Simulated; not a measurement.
# RbLuS₂: the best doping with electrons

RbLuS₂, trigonal, space group R3̄m (No. 166), a = 3.991 Å and c = 22.838 Å, at 600 K. The bands were computed in the unnamed code with PBEsol on 18 × 18 × 18 k-points. Transport follows from them with one relaxation time τ for all states and with bands that stay as they are when carriers are added. The cell is the measured one.

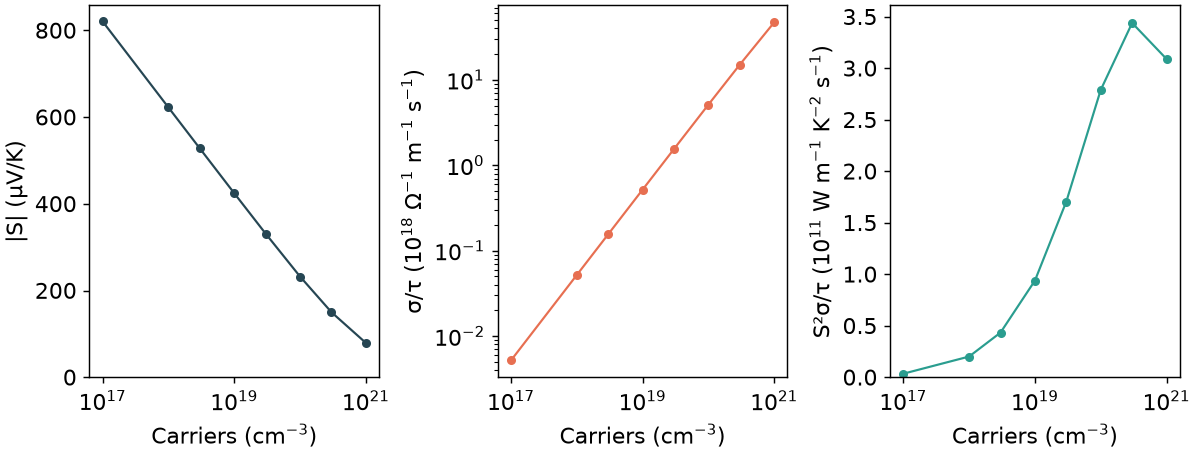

More electrons conduct better but lower |S|; S²σ weighs the two. Of the dopings shown, 3 × 10²⁰ cm⁻³ gives the largest S²σ/τ, 3.44 × 10¹¹ W m⁻¹ K⁻² s⁻¹, with |S| = 150 µV/K. To turn this into a power factor one needs τ, which these bands don't give: with τ = 10 fs it would be 34 µW cm⁻¹ K⁻². Dopants may not dissolve in such amounts.

Measured cost of this study's runs, whether or not they are used above (unnamed code, PBEsol, RbLuS2, 4 atoms, cutoff 420 eV), all on 2 threads of Intel Xeon Platinum 8259CL at 2.50GHz (Skylake/Cascade Lake), shared host:

| run | k-mesh | dense mesh | wall time |
| --- | --- | --- | --- |
| SCF | 6×6×6 | – | 2.9 s |
| relaxation of atoms | 9×9×9 | – | 31 s |
| SCF, dense-mesh levels and bands, from a saved state | 9×9×9 | 18×18×18 | 35 s |
| SCF and states at listed k-points, from a saved state | 9×9×9 | – | 16 s |
